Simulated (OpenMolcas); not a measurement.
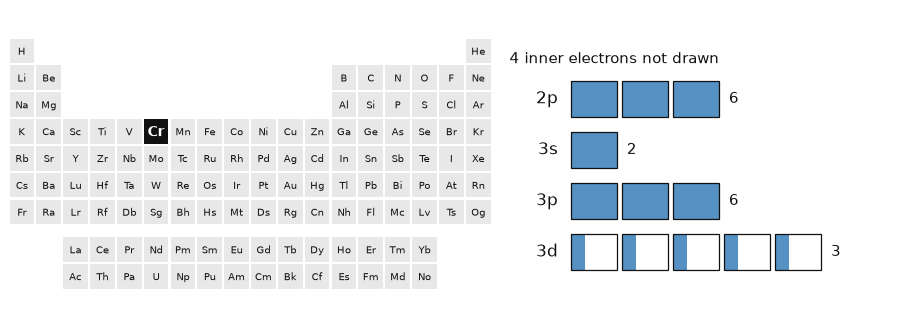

**Figure 1.** Left, the place of chromium in the periodic table; right, the outer shells of the leading configuration of the lowest level: a box for each of the 2l + 1 orbitals, shaded by the share of the shell that is filled, with the electron count at the right.

**Run report: Cr³⁺, multiconfigurational calculation (part 1 of 2)**

Cr³⁺, among 6 point charges of −1.5 e at 2.06 Å, octahedron (Oh), whose field is part of the energies. Computed at this level: state-averaged CASSCF, active space 3 electrons in the shell 3d, basis ANO-RCC-VDZP, DKH2 scalar Hamiltonian, spin-orbit coupling by RASSI with atomic mean-field integrals (OpenMolcas).

### Input
```
&GATEWAY
Coord
1

Cr 0.0 0.0 0.0
Basis=ANO-RCC-VDZP
Group=XYZ
NoMove
AngMom=0.0 0.0 0.0
AMFI
XField
3 Angstrom 0
2.060000 0.000000 0.000000 -1.500000
0.000000 2.060000 0.000000 -1.500000
0.000000 0.000000 2.060000 -1.500000
&SEWARD
&RASSCF
FileOrb=start.orb
Symmetry=1
Spin=4
nActEl=3 0 0
Inactive=3 6
Ras2=5 0
CIRoot=10 10 1
SDav=10
CIMx=300
Iter=120 100
PrWF=0.3
OrbListing=Nothing
MaxOrb=0
>>> COPY $Project.JobIph JOB001
&RASSCF
FileOrb=start.orb
Symmetry=1
Spin=2
nActEl=3 0 0
Inactive=3 6
Ras2=5 0
CIRoot=40 40 1
SDav=40
CIMx=300
Iter=120 100
PrWF=0.3
OrbListing=Nothing
MaxOrb=0
>>> COPY $Project.JobIph JOB002
&RASSI
NrOfJobIphs=2 10 40
1 2 3 4 5 6 7 8 9 10
1 2 3 4 5 6 7 8 9 10 11 12 13 14 15 16 17 18 19 20 21 22 23 24 25 26 27
28 29 30 31 32 33 34 35 36 37 38 39 40
IphNames
JOB001
JOB002
EJob
SpinOrbit
DIPRint=1.0
SOCoupling=1000.0
Subsets=2
Property=9
'ANGMOM' 1 'ANGMOM' 2 'ANGMOM' 3 'MLTPL  1' 1 'MLTPL  1' 2 'MLTPL  1' 3
'AMFI' 1 'AMFI' 2 'AMFI' 3
SOProperty=3
'ANGMOM' 1 'ANGMOM' 2 'ANGMOM' 3
```

The file start.orb holds starting orbitals from an earlier step. A driver script formed the levels outside the program, from RASSI's spin-orbit matrix and the active-space energies, averaged over the components of each term or state.

Hardware: 1 thread of Arm Neoverse V2, 24 GiB of memory available, shared host.

Run as:
```bash
OMP_NUM_THREADS=1 MOLCAS_MEM=1689 MOLCAS_PROJECT=a pymolcas a.inp > a.log  # once for each step of the input, in one work folder
```

### Output (extracts)
```
--- SEWARD ---
Basis set label: CR.ANO-RCC...5S4P2D1F.

      Electronic valence basis set:
      ------------------
      Associated Effective Charge  24.000000 au
      Associated Actual Charge     24.000000 au
      Nuclear Model: Point charge

      Shell  nPrim  nBasis  Cartesian Spherical Contaminant
         s      21       5        X
         p      15       4        X
         d      10       2                 X
         f       6       1                 X
                  Relativistic Douglas-Kroll-Hess integrals:
                    - DKH order of Hamiltonian: 2
                    - DKH order of Properties : 0
                  Atomic mean-field integrals
--- RASSCF ---
Wave function specifications:
      -----------------------------

      Number of closed shell electrons          18
      Number of electrons in active shells       3
      Max number of holes in RAS1 space          0
      Max nr of electrons in RAS3 space          0
      Number of inactive orbitals                9
      Number of active orbitals                  5
      Number of secondary orbitals              20
      Spin quantum number                      1.5
      State symmetry                             1
Orbital specifications:
      -----------------------

      Symmetry species                           1   2
                                                ag  au
      Frozen orbitals                            0   0
      Inactive orbitals                          3   6
      Active orbitals                            5   0
      RAS1 orbitals                              0   0
      RAS2 orbitals                              5   0
      RAS3 orbitals                              0   0
      Secondary orbitals                         7  13
      Deleted orbitals                           0   0
      Number of basis functions                 15  19
      Number of CSFs                            10
      Number of root(s) required                10
      Iter CI   SX   CI       RASSCF       Energy    max ROT     max BLB   max BLB  Level Ln srch  Step   QN
          iter iter root      energy       change     param      element    value   shift minimum  type update
 Nr of preliminary CI iterations:   1
      Total energies have been shifted. Add                -1000.00 au
        1   1    6    0   -54.42759853    0.00E+00  -2.27E-01*   4  10 2 -3.80E-01*  0.06   0.00    SX    NO
        2   1    5    0   -54.65070546   -2.23E-01* -5.02E-02    6  12 2  2.14E-01*  0.36   0.00    SX    NO
        3   1    5    0   -54.67140502   -2.07E-02*  2.32E-02    6  12 2 -4.37E-02*  0.25   0.00    SX    NO
        4   1    5    0   -54.67337780   -1.97E-03* -7.53E-03    6  12 2  2.24E-02*  0.29   0.00    SX    NO
        5   1    5    0   -54.67366753   -2.90E-04*  2.25E-03    6  12 2 -7.28E-03*  0.27   0.73    QN   YES
        6   1    4    0   -54.67371328   -4.57E-05* -6.88E-05    3  10 1  1.21E-04*  0.28   1.01    QN   YES
        7   1    3    0   -54.67371332   -3.34E-08*  1.51E-05    3  10 1  3.78E-05   0.28   1.25    QN   YES
        8   1    3    0   -54.67371332   -1.58E-09   2.99E-07    6   9 2 -9.25E-07   0.28   1.01    QN   YES
      Convergence after  8 iterations
        9   1    3    0   -54.67371332   -1.82E-12   2.99E-07    6   9 2 -1.16E-07   0.28   1.01    QN   YES
      Natural orbitals and occupation numbers for root  1
      sym 1:   0.000000   1.000000   0.000000   1.000000   1.000000
      Natural orbitals and occupation numbers for root  2
      sym 1:   1.000000   0.205608   0.794392   0.205608   0.794392
      Natural orbitals and occupation numbers for root  3
      sym 1:   0.167974   1.000000   0.167974   0.832026   0.832026
::    RASSCF root number  1 Total energy:  -1054.71530848
::    RASSCF root number  2 Total energy:  -1054.70056018
::    RASSCF root number  3 Total energy:  -1054.70056018
::    RASSCF root number  4 Total energy:  -1054.70056018
::    RASSCF root number  5 Total energy:  -1054.68898694
::    RASSCF root number  6 Total energy:  -1054.68898694
::    RASSCF root number  7 Total energy:  -1054.68898694
::    RASSCF root number  8 Total energy:  -1054.61772777
::    RASSCF root number  9 Total energy:  -1054.61772777
::    RASSCF root number 10 Total energy:  -1054.61772777
--- RASSCF ---
Wave function specifications:
      -----------------------------

      Number of closed shell electrons          18
      Number of electrons in active shells       3
      Max number of holes in RAS1 space          0
      Max nr of electrons in RAS3 space          0
      Number of inactive orbitals                9
      Number of active orbitals                  5
      Number of secondary orbitals              20
      Spin quantum number                      0.5
      State symmetry                             1
Orbital specifications:
      -----------------------

      Symmetry species                           1   2
                                                ag  au
      Frozen orbitals                            0   0
      Inactive orbitals                          3   6
      Active orbitals                            5   0
      RAS1 orbitals                              0   0
      RAS2 orbitals                              5   0
      RAS3 orbitals                              0   0
      Secondary orbitals                         7  13
      Deleted orbitals                           0   0
      Number of basis functions                 15  19
      Number of CSFs                            40
      Number of root(s) required                40
      Iter CI   SX   CI       RASSCF       Energy    max ROT     max BLB   max BLB  Level Ln srch  Step   QN
          iter iter root      energy       change     param      element    value   shift minimum  type update
 Nr of preliminary CI iterations:   1
      Total energies have been shifted. Add                -1000.00 au
        1   1    3    0   -54.55823062    0.00E+00   1.51E-02    6  13 1 -1.33E-02*  0.27   0.00    SX    NO
        2   1    5    0   -54.55924379   -1.01E-03* -1.77E-03    6  10 2 -1.43E-02*  0.25   0.00    SX    NO
        3   1    5    0   -54.55933067   -8.69E-05*  1.53E-03    6  10 2  2.65E-03*  0.26   0.00    SX    NO
        4   1    4    0   -54.55934109   -1.04E-05*  4.23E-04    6  10 2 -1.65E-03*  0.25   0.00    SX    NO
        5   1    4    0   -54.55934254   -1.45E-06*  1.46E-04    6  10 2  5.18E-04*  0.25   0.73    QN   YES
        6   1    3    0   -54.55934279   -2.54E-07*  6.96E-06    3  10 1 -1.97E-05   0.25   1.01    QN   YES
        7   1    3    0   -54.55934279   -6.67E-10   1.45E-06    3  10 1 -5.10E-06   0.25   1.25    QN   YES
      Convergence after  7 iterations
        8   1    3    0   -54.55934279   -3.02E-11   1.45E-06    6   7 2  4.79E-08   0.25   1.25    QN   YES
      Natural orbitals and occupation numbers for root  1
      sym 1:   0.976042   0.870321   0.119222   0.137738   0.896677
      Natural orbitals and occupation numbers for root  2
      sym 1:   0.852651   0.958372   0.137738   0.119222   0.932016
      Natural orbitals and occupation numbers for root  3
      sym 1:   0.902180   0.803775   0.263544   0.166661   0.863840
::    RASSCF root number  1 Total energy:  -1054.62711270
::    RASSCF root number  2 Total energy:  -1054.62711270
::    RASSCF root number  3 Total energy:  -1054.62475296
::    RASSCF root number  4 Total energy:  -1054.62475296
::    RASSCF root number  5 Total energy:  -1054.62475296
::    RASSCF root number  6 Total energy:  -1054.62120285
::    RASSCF root number  7 Total energy:  -1054.61550994
::    RASSCF root number  8 Total energy:  -1054.61550994
::    RASSCF root number  9 Total energy:  -1054.61550994
::    RASSCF root number 10 Total energy:  -1054.59923607
::    RASSCF root number 11 Total energy:  -1054.59923607
::    RASSCF root number 12 Total energy:  -1054.59923607
::    RASSCF root number 13 Total energy:  -1054.59822545
::    RASSCF root number 14 Total energy:  -1054.59822545
::    RASSCF root number 15 Total energy:  -1054.59822545
::    RASSCF root number 16 Total energy:  -1054.59139408
::    RASSCF root number 17 Total energy:  -1054.59139408
::    RASSCF root number 18 Total energy:  -1054.58623897
::    RASSCF root number 19 Total energy:  -1054.58623897
::    RASSCF root number 20 Total energy:  -1054.58623897
::    RASSCF root number 21 Total energy:  -1054.58354017
::    RASSCF root number 22 Total energy:  -1054.58354017
::    RASSCF root number 23 Total energy:  -1054.58354017
::    RASSCF root number 24 Total energy:  -1054.57643902
::    RASSCF root number 25 Total energy:  -1054.57643902
::    RASSCF root number 26 Total energy:  -1054.57643902
::    RASSCF root number 27 Total energy:  -1054.56814971
::    RASSCF root number 28 Total energy:  -1054.56814971
::    RASSCF root number 29 Total energy:  -1054.51690978
::    RASSCF root number 30 Total energy:  -1054.51471208
```

(Continued in part 2.) Outcome of the run: converged.

Run time: the OpenMolcas run behind this took 9.1 s of wall time on one thread of Arm Neoverse V2. The machine was shared with other jobs, which can slow a run.
